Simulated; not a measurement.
# Charge state 0 of V_F-H in LiTaF6 (R-3), part 2 of 2

Aim: the structure, spin and electronic states of V_F-H in LiTaF6 (R-3) with charge 0. The model is a cell of 64 host atoms with 1 F taken out and 1 H put in.

Plane-wave PAW DFT, PBEsol; relaxation and single points of a defect supercell.

So far: The structure; Geometry, PBEsol.

## Step 2: Geometry, PBEsol (continued)

Level of this step: plane-wave PAW DFT, PBEsol; relaxation of all atoms of a defect supercell.

Relaxation path:

| step | energy less that of the first step (eV) | largest force component (eV/Å) |
| --- | --- | --- |
| 1 | 0.0000 | 3.2937 |
| 2 | -1.2055 | 1.0336 |
| 3 | -1.5386 | 0.3345 |
| 4 | -1.6337 | 0.1936 |
| 5 | -1.6837 | 0.3149 |
| 6 | -1.7063 | 0.1237 |
| 7 | -1.7338 | 0.1166 |
| 8 | -1.7483 | 0.1786 |
| 9 | -1.7538 | 0.0540 |
| 10 | -1.7577 | 0.0396 |
| 11 | -1.7597 | 0.0301 |
| 12 | -1.7617 | 0.0245 |
| 13 | -1.7630 | 0.0304 |
| 14 | -1.7638 | 0.0138 |
| 15 | -1.7638 | 0.0138 |

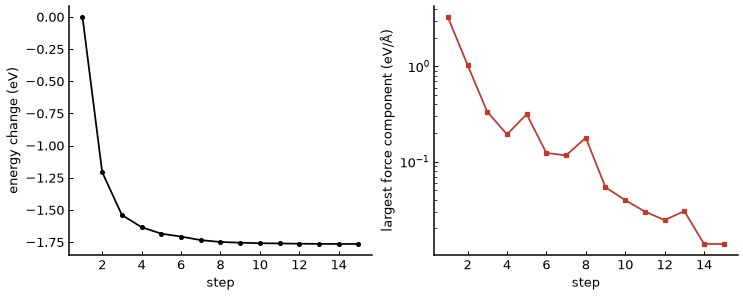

Energy and largest force along the relaxation.

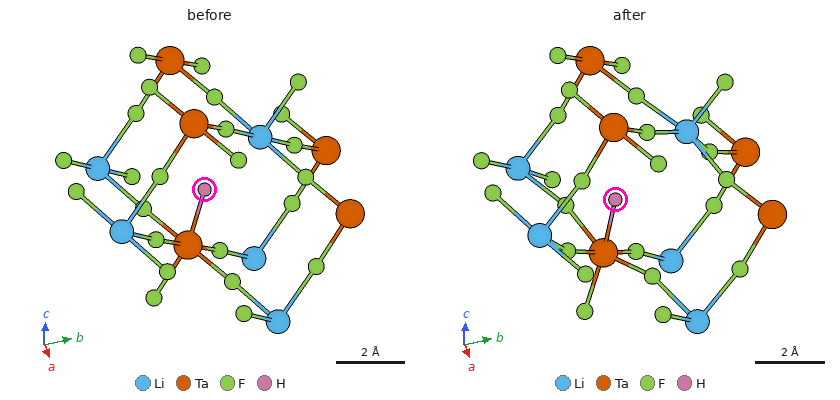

Before and after: the atoms that start within 5 Å of the centre. H64, which moves most, is ringed if it is among them.

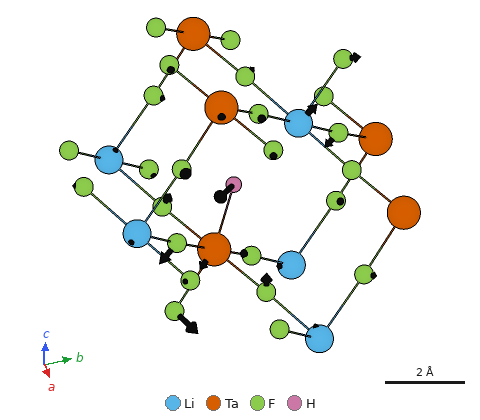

Displacements in the relaxation from the typed sites near the centre, exaggerated, the mean shift taken out; the longest in the cell stands for 0.91 Å.

The atoms that moved most (Å, from the sites as typed, ahead of the random displacement, the mean shift of all atoms taken out):

| atom | dx | dy | dz | length |
| --- | --- | --- | --- | --- |
| H64 | 0.700 | 0.009 | 0.589 | 0.915 |
| F35 | -0.219 | 0.474 | -0.184 | 0.554 |
| F45 | 0.302 | 0.109 | -0.157 | 0.357 |
| F46 | 0.225 | -0.105 | 0.138 | 0.284 |
| F43 | -0.129 | 0.131 | -0.211 | 0.280 |
| Li25 | -0.243 | -0.063 | 0.114 | 0.276 |
| F37 | 0.079 | 0.135 | -0.222 | 0.271 |
| F55 | -0.052 | -0.196 | 0.171 | 0.266 |

The largest force component ends at 0.0138 eV/Å, within the tolerance of 0.02 eV/Å. The energy fell by 1.76 eV, counted from the randomly displaced start.

The atoms nearest to the centre after the run:

| atom | distance (Å) |
| --- | --- |
| H64 | 0.954 |
| Ta57 | 2.213 |
| F13 | 2.284 |
| Li25 | 2.366 |
| F27 | 2.508 |
| F31 | 2.702 |
| F45 | 2.818 |
| F55 | 2.830 |

Neighbours of the added atoms: H64: F45 2.08, Ta57 2.14, F27 2.45 Å.

## Step 3: Single point

Defect states can disperse in a cell of this size, so the energy is taken again at a 2×2×2 shifted mesh, on the relaxed structure. This run also reports how far each state near the gap is spread, and the spin density at the nuclei.

The sampling is now a 2×2×2 shifted mesh.

File q0_M2.point/input.yaml:

```yaml
crystal:
  checkpoint: "../q0_M2.relax.run"
  host: checkpoint
basis:
  ecutwfc: 420
  xc_grid: 2
hamiltonian:
  xc: pbesol
kpoints:
  mp_grid: { grid: [2, 2, 2], shift: [0.5, 0.5, 0.5] }
magnetization:
  spin_polarized: true
  initial_magnetization: 2
  spin_locking: { lock_magnetization: hard }
scf:
  occupations: { method: fermi_dirac, width: 0.01 }
  max_iter: 80
output:
  forces: true
  eigenvalues: true
  charged_corrections:
    epsilon: 2.05
    static_epsilon: 6.02
    defect_position: [0.377305, 0.569513, 0.675165]
  eigenstates: { localisation: true }
  populations: true
  efg: {}
  band_densities: [{ bands: [v1, v1] }, { bands: [c1, c1] }]
  write_density: true
  write_potential: true
  volumetric_format: npy
checkpoint:
  read: "../q0_M2.relax.run"
  write: "../q0_M2.point.run"
  compress: false
  write_wavefunctions: false
  write_every: 100000
```

Launch:

```bash
> dft run input.yaml --threads 4 --pin off --max-ram 6594MiB --backend cpu --events-out ev --progress --plain --runs-dir out
```

Numbers of over 12 decimals in the logs are rounded to 6 here.

Output:

```text
[...]
crystal.checkpoint: the structure is that of <dir>, a `relax` run, at its step 15: its result, under pbesol at a charge of 0 e; 64 atoms read, 0 with a starting moment; crystal.structure_sha256 for this input is
Ta: output.efg is read without spin–orbit coupling, which moves field gradients at and beside such atoms by some per cent and up to a factor of two; PAW files take it under magnetization.noncollinear and magnetization.spin_orbit
[...]
Crystal: 64 atoms, lattice volume = 974.976 Å³
Basis set: ecut = 420 eV, 19063 PW (Γ), exchange–correlation on 150×150×150 points (8 copies of the dense FFT grid, shifted against one another)
Bands: 294, of which v1, the nominal top of the filled ones, is band 229 counted from 1 (228 counted from 0)
Symmetry: 1 space group operations
[...]
k-points: 4 of 8 (time reversal used)
[...]
Starting moments: Σ|m| = 2 μB on 64 of 64 sites; this step starts from the density that it was given
[...]
SCF iter   7: F=-117780.634866 eV  HF=-117780.634866 eV  |F-HF|=1.67e-8  |Δ(HF+E_count)|=   8.18e-8  Δρ=7.84e-7 (↑7.45e-7 ↓7.84e-7)  dr2=2.02e-8  dr2_m=1.25e-9  M=2.000 μB ∫|m|=2.035 μB  ethr=2.18e-11  ⟨swp⟩=7.8  Hψ=13939  notcnv=0
SCF 1 converged in 7 iterations: F = -117780.634866 eV  dr2 = 2.02e-8
[...]
SCF converged after 7 iterations
Stability checked in part: among states of this total moment the steps that led to this state did not find it unstable. No probe was made; neither looks for a lower state of another moment (fixed_total_moment; see scf.lower_state_search)
Magnetization: 2.0000 μB (230.0000 up, 228.0000 down)
Absolute magnetization: 2.0375 μB (∫|ρ↑−ρ↓|, with the PAW one-centre terms)
[...]
Per-site moments (μB) at R_I (Å): [(-6.942278200800625e-7, 0.835199), (2.7560465677303905e-5, 0.783699), (-3.287395565318506e-5, 0.785719), [... 61 left out ...]
Free energy (F): -117780.634866 eV
[...]
Internal energy: -117780.634865 eV  (E = F + TS)
E sigma→0 (E₀):  -117780.634865 eV
Entropy (-TS):   -0.000001 eV (-0.000 meV/atom)
Fermi energy:    4.130416 (↑ 5.180818, ↓ 1.308737) eV
[...]
--- Forces (eV/Å), atoms counted from 1 ---
  atom   1  Li     0.00080223    -0.00012533    -0.00346911
  atom   2  Ta     0.00681891     0.00079323    -0.00947501
  [... 10 atoms left out ...]
  atom  13  F      0.00369841    -0.02174840    -0.02718408
  [... 5 atoms left out ...]
  atom  19  F     -0.01441012     0.01278473    -0.01967598
  [... 5 atoms left out ...]
  atom  25  Li    -0.00066697     0.00398738    -0.00405241
  [... 1 atom left out ...]
  atom  27  F      0.00485042    -0.01101050     0.01794849
  [... 2 atoms left out ...]
  atom  30  F     -0.00516733    -0.00042569     0.00624484
  atom  31  F     -0.00167363     0.00009791     0.00206990
  [... 13 atoms left out ...]
  atom  45  F      0.00979798     0.00132979     0.00686191
  [... 9 atoms left out ...]
  atom  55  F      0.00849533     0.02394004     0.01101345
  [... 1 atom left out ...]
  atom  57  Ta     0.00277130    -0.04094454     0.04612788
  [... 6 atoms left out ...]
  atom  64  H     -0.01024979    -0.00109981     0.00378474
  max |Σ_I F_I| component: 2.62e-5 eV/Å
--- PAW observables at the nuclei: V_zz in 10²¹ V/m², potentials from the cell's mean, atoms counted from 1 ---
  [... 24 lines on atoms farther from the defect left out ...]
  atom  13  F  V_zz =    +5.455679   η = 0.5455   by run symmetry: allowed
            electrostatic potential = -733.346621 V   contact ρ = 3110.024654 e/Å³   contact ρ_s (e/Å³): all electrons +0.075458, valence +0.089214
  [... 10 lines on atoms farther from the defect left out ...]
  atom  19  F  V_zz =    +7.098493   η = 0.6619   by run symmetry: allowed
[...]
atom  25  Li V_zz =    +0.066776   η = 0.5608   by run symmetry: allowed
[...]
atom  27  F  V_zz =    +5.686844   η = 0.0993   by run symmetry: allowed
[...]
atom  30  F  V_zz =    +5.641284   η = 0.0146   by run symmetry: allowed
[...]
atom  31  F  V_zz =    +5.354844   η = 0.0658   by run symmetry: allowed
[...]
atom  45  F  V_zz =    +6.029266   η = 0.3554   by run symmetry: allowed
[...]
atom  55  F  V_zz =    +6.185559   η = 0.2885   by run symmetry: allowed
[...]
atom  57  Ta V_zz =   +25.920716   η = 0.8696   by run symmetry: allowed
[...]
atom  64  H  V_zz =    +0.383422   η = 0.2384   by run symmetry: allowed
[...]
--- Band table (eV; the first three rows and the last of 8) ---
[...]
[... further k-points left out ...]
--- Löwdin populations: 64 sites ---
  site symbol       q [e]    m [muB]
     0     Li      2.2411     0.0000
     1     Ta     10.9218     0.0002
  [... 10 atoms left out ...]
    12      F      7.4308     0.0038
  [... 5 atoms left out ...]
    18      F      7.5033     0.0335
  [... 5 atoms left out ...]
    24     Li      2.2288     0.0087
  [... 1 atom left out ...]
    26      F      7.4642     0.0092
  [... 2 atoms left out ...]
    29      F      7.4577     0.0006
    30      F      7.4474     0.0008
  [... 13 atoms left out ...]
    44      F      7.4872     0.1136
  [... 9 atoms left out ...]
    54      F      7.4411     0.0208
  [... 1 atom left out ...]
    56     Ta     11.3099     0.9393
  [... 6 atoms left out ...]
    63      H      0.9112     0.7228
  spilling = 0.003857 (of n_electrons = 458.000000)
--- Band densities, each state counted as filled ---
  window                                       electrons  max residual (eV)  cut levels
  bands: [v1, v1]                    1.000000 + 1.000000             6.1e-5           0
  bands: [c1, c1]                    1.000000 + 1.000000             2.2e-5           0
```

Wall time 2.5 min (4 threads of Arm Neoverse V2, shared host); peak memory 5.4 GiB; 10 min of CPU time.

Under PBEsol at a 2×2×2 shifted mesh the largest force component on this structure is 0.05 eV/Å.

From eigenstates.tsv, first k-point; energies on the run's zero. The participation number counts the atoms that a state is spread over, of 64; bands count from 0.

| spin | band | energy (eV) | occupation | participation | largest share on | share |
| --- | --- | --- | --- | --- | --- | --- |
| down | 222 | -1.088 | 1.00 | 4.6 | F45 | 0.45 |
| down | 223 | -1.058 | 1.00 | 16.2 | F14 | 0.07 |
| down | 224 | -1.035 | 1.00 | 16.4 | F44 | 0.07 |
| down | 225 | -0.924 | 1.00 | 3.5 | F45 | 0.43 |
| down | 226 | -0.706 | 1.00 | 4.6 | F19 | 0.36 |
| down | 227 | -0.582 | 1.00 | 2.1 | F19 | 0.64 |
| down | 228 | 3.199 | 0.00 | 2.3 | H64 | 0.65 |
| down | 229 | 5.302 | 0.00 | 8.6 | Ta41 | 0.25 |
| down | 230 | 5.311 | 0.00 | 7.5 | Ta41 | 0.27 |
| down | 231 | 5.340 | 0.00 | 12.3 | Ta41 | 0.20 |
| down | 232 | 5.351 | 0.00 | 12.5 | Ta2 | 0.17 |
| up | 224 | -1.036 | 1.00 | 16.5 | F21 | 0.07 |
| up | 225 | -0.992 | 1.00 | 4.0 | F45 | 0.41 |
| up | 226 | -0.771 | 1.00 | 4.1 | F19 | 0.45 |
| up | 227 | -0.684 | 1.00 | 2.7 | F19 | 0.57 |
| up | 228 | 0.371 | 1.00 | 2.8 | H64 | 0.55 |
| up | 229 | 5.058 | 1.00 | 2.7 | Ta57 | 0.59 |
| up | 230 | 5.298 | 0.00 | 8.5 | Ta41 | 0.25 |
| up | 231 | 5.308 | 0.00 | 7.4 | Ta41 | 0.28 |
| up | 232 | 5.335 | 0.00 | 12.6 | Ta2 | 0.17 |
| up | 233 | 5.347 | 0.00 | 12.3 | Ta41 | 0.20 |
| up | 234 | 5.370 | 0.00 | 10.8 | Ta18 | 0.23 |

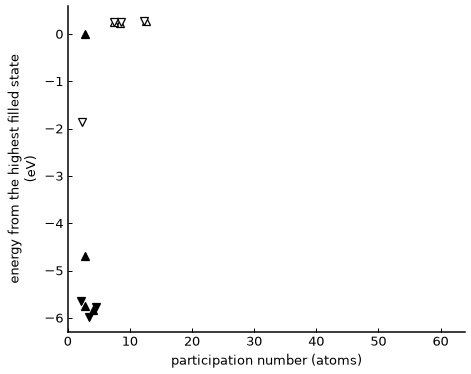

States next to the filling edge at the first k-point: energy against spread. Filled marks are occupied, open marks empty; triangles up and down are the spins.

Under PBEsol at the first k-point of a 2×2×2 shifted mesh, the highest filled state is spin up, spread over 3 of 64 atoms, and the lowest empty one, 1.86 eV below it, is spin down, spread over 2 of 64 atoms.

Valence electrons by atom (Löwdin), nearest atoms first, with the excess over far atoms of the same element, which can also hold differences between inequivalent host sites (the log counts sites from 0):

| atom | distance from the centre (Å) | electrons | excess |
| --- | --- | --- | --- |
| H64 | 0.95 | 0.911 | - |
| Ta57 | 2.21 | 11.310 | 0.388 |
| F13 | 2.28 | 7.431 | -0.002 |
| Li25 | 2.37 | 2.229 | -0.012 |
| F27 | 2.51 | 7.464 | 0.031 |
| F31 | 2.70 | 7.447 | 0.014 |
| F45 | 2.82 | 7.487 | 0.054 |
| F55 | 2.83 | 7.441 | 0.008 |

The largest moments in the atoms' spheres: H64 0.60, Ta57 0.32, F45 0.12, F35 0.05, F19 0.03, F55 0.02 μB.

Isotropic hyperfine couplings from the contact spin densities (Fermi contact term with core polarisation, no dipolar part), the largest:

| atom | isotope | distance from the centre (Å) | contact spin density (e/Å³) | A (MHz) |
| --- | --- | --- | --- | --- |
| H64 | 1H | 0.95 | 1.87 | 619.6 |
| Ta57 | 181Ta | 2.21 | 8.44 | 338.8 |
| F45 | 19F | 2.82 | 0.288 | 89.8 |
| F35 | 19F | 4.13 | 0.217 | 67.6 |
| F55 | 19F | 2.83 | 0.153 | 47.6 |
| F27 | 19F | 2.51 | 0.118 | 36.8 |
| F19 | 19F | 3.07 | 0.0765 | 23.9 |
| F13 | 19F | 2.28 | 0.0755 | 23.5 |
| F43 | 19F | 3.26 | 0.0464 | 14.5 |
| F30 | 19F | 3.01 | 0.0271 | 8.4 |

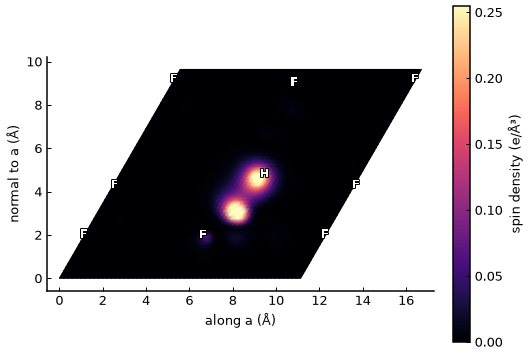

Spin density in the ac plane at fractional y = 0.570, through the centre, with atoms of F and H within 0.45 Å of it.

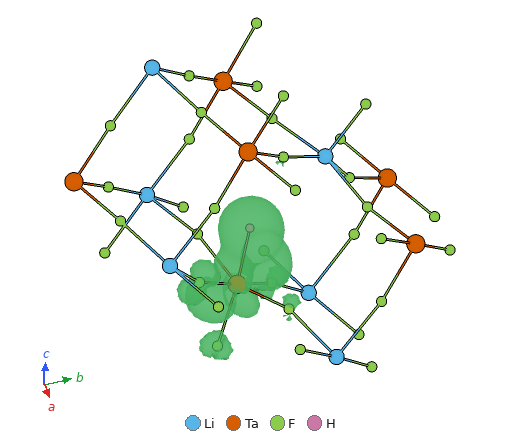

Surface of spin density = 0.052 e/Å³, which holds about 70 % of the integral of its size. Atoms within 5.5 Å of the centre are drawn.

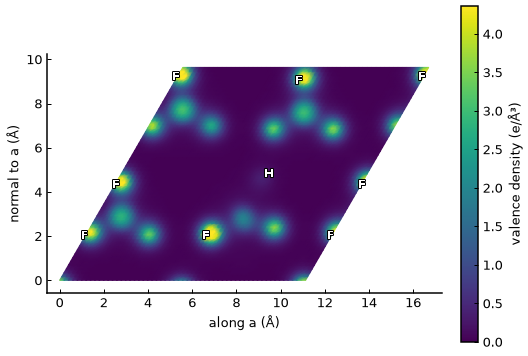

Valence density in the ac plane at fractional y = 0.570, through the centre, with atoms of F and H within 0.45 Å of it. It is the smooth field of the valence electrons, not physical close to the nuclei.

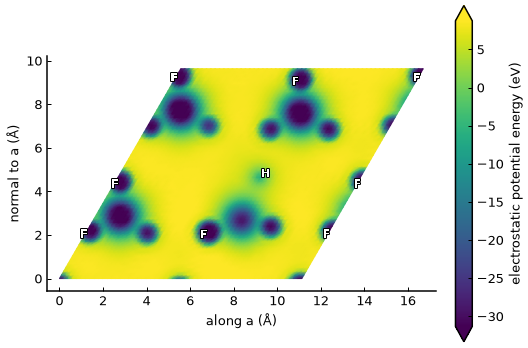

Electrostatic potential energy in the ac plane at fractional y = 0.570, through the centre, with atoms of F and H within 0.45 Å of it. With pseudopotentials it is smooth inside the atoms' cores, unlike the true potential.

## Step 4: Outcome

| Property | Result |
| --- | --- |
| charge | 0 |
| total moment | 2.00 μB, locked in the input |
| energy over the lowest state of this charge, uncorrected | 3.53 eV |
| energy gained in the first finished relaxation of this state as set up | 1.76 eV, from the start as set up |
| largest displacement from the places given at the start | 0.91 Å |
| atoms nearest to the centre | H 0.95, Ta 2.21, F 2.28, Li 2.37, F 2.51, F 2.70 Å |
| highest filled state at the first k-point | spin up, spread over 3 of 64 atoms |
| lowest empty state at the first k-point | 1.86 eV below it, spin down, spread over 2 of 64 atoms |
| largest contact hyperfine coupling | 620 MHz (1H, H64) |

**Reading.** At charge 0 the cell relaxes by 1.76 eV from its start (a figure that depends in part on that start) in its first finished relaxation; after the last one (PBEsol) atoms stand up to 0.91 Å from the places given at the start; at the first k-point the highest filled state is spread over 3 of 64 atoms and the lowest empty one lies 1.86 eV below it. Another run of this charge, with another spin or start, lies 3.53 eV lower under PBEsol at a 2×2×2 shifted mesh, so this is not the ground state. The energy fell by 1.764 eV from the randomly displaced start; against the sites as typed, H64 ends farthest off, by 0.91 Å, once the mean shift is taken out. What this leaves open: PBEsol makes the gap too small and tends to spread out bound carriers; spin–orbit coupling, which can matter with heavy atoms, is left out.

[Logs are printed without paths, hosts, clocks, repeated set-up lines and the standing remarks that a program may print on its own settings, such as how far it seeks lower states.]

[Hosts, paths, dates, database ids (printed as entryN), source tags and the programs' standing remarks are cut or masked in the printed files.]

[A defect's name tells the site on which it was built; relaxed atoms can leave that site.]

[For some hosts the program warned that the k-mesh of the response run may be too coarse for force constants and the static dielectric constant; such warnings are not shown here.]
